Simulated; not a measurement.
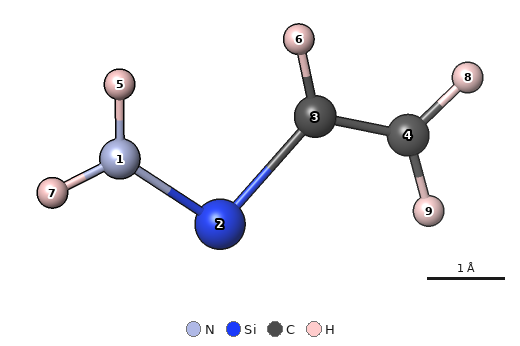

Fig. 1: The structure as given in the input (ball-and-stick view, seen at a tilt; atoms are numbered from 1 in the order of the input).

## C2H5NSi: single-point calculation

C2H5NSi, computed with RKS PBE-D4/def2-TZVPP.

The geometry comes from this level: PBE0-D4/def2-TZVP.

### Input
```yaml
crystal:
  periodic: [false, false, false]
  atoms:
    - {symbol: N, position_ang: [-0.974462, 1.462817, -1.660661]}
    - {symbol: Si, position_ang: [-1.477802, 0.618053, -0.261130]}
    - {symbol: C, position_ang: [0.052138, -0.453969, -0.024353]}
    - {symbol: C, position_ang: [0.079664, -1.306082, 1.002628]}
    - {symbol: H, position_ang: [-0.095068, 1.347737, -2.143064]}
    - {symbol: H, position_ang: [0.922981, -0.418881, -0.682618]}
    - {symbol: H, position_ang: [-1.558995, 2.155393, -2.100710]}
    - {symbol: H, position_ang: [0.922174, -1.960893, 1.211386]}
    - {symbol: H, position_ang: [-0.761578, -1.381430, 1.689478]}
basis:
  gaussian: {orbitals: def2-TZVPP}
hamiltonian: {xc: pbe, dispersion: d4}
```

Hardware: 2 threads of Arm Neoverse V2, 23 GiB of memory available, shared host.

Launch command:
```bash
dft run in.yaml --threads 2 --pin off --events-out ev --progress --plain --max-ram 4352MiB
```

### What the program printed
```
Functional definition: PBE
  name "PBE"
  cite "Perdew, Burke & Ernzerhof, Phys. Rev. Lett. 77, 3865 (1996) doi:10.1103/PhysRevLett.77.3865"
  parent pbe
  parameter kappa = 0.804
  parameter beta = 0.06672455060314922
  exchange = pbe_x(kappa = kappa, mu = beta*pi^2/3)
  correlation = pbe_c(beta = beta)
1098 factors; their error is unknown
mean field evaluation 1: about -11497.4725 eV, gradient 9.1e1 eV
mean field evaluation 2: about -11439.2614 eV, gradient 1.6e2 eV
mean field evaluation 4: about -11513.7211 eV, gradient 2.5e1 eV
mean field evaluation 8: about -11515.2679 eV, gradient 2.0e-1 eV
mean field evaluation 16: about -11515.2412 eV, gradient 3.0e-4 eV
mean field -11515.24118021 eV, -423.1773080619 hartree, gradient 6.5e-5 eV, S^2 0.000000; 0 other end points of the search recorded, 0 dependent functions left out
reference -11515.24121901 eV, -423.1773094876 hartree; 19, 19 occupied and 186, 186 virtual orbitals, 1098 factors
Total energy: -11515.42032558 eV, -423.1838915329 hartree
```

### Results in brief

```tsv
quantity	value
outcome	converged
total energy	−11515.4203 eV
mean-field energy	−11515.2412 eV
dispersion energy	−0.1791 eV
SCF solution under orbital rotations	stable
wall time	1.9 s (CPU time 3.6 s)
peak memory	0.21 GiB
```
